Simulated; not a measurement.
# Neighbours in CsH, shell by shell

CsH in the cubic space group Pm3̄m, a = 3.639 Å. The picture shows the structure after relaxing cell and atoms with LDA.

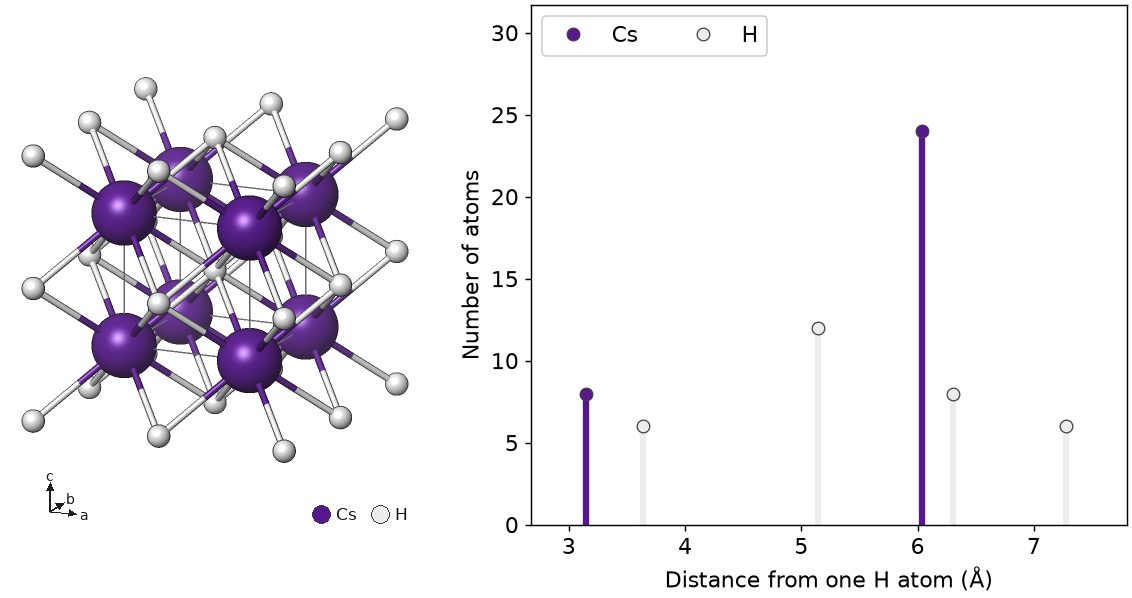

Counting outward from one H, the atoms come in shells: 8 Cs at 3.15 Å, 6 H at 3.64 Å, 12 H at 5.15 Å and 24 Cs at 6.03 Å. A pair distribution function has its peaks at these distances, each broadened by the atoms' motion. The nearest other H atoms lie 3.64 Å away, 1.15 times as far as the first shell.

```
distance (Å)  element  atoms
       3.151       Cs      8
       3.639        H      6
       5.146        H     12
       6.034       Cs     24
       6.302        H      8
       7.277        H      6
```

The structure is taken as given: this run doesn't tell whether it is the form that the compound takes at room conditions.

Cost of the run (cell relaxation, LDA, CsH, 2 atoms, k-mesh 8×8×8, cutoff 420 eV): 1 s of wall time on 4 threads of Arm Neoverse V1, shared host.
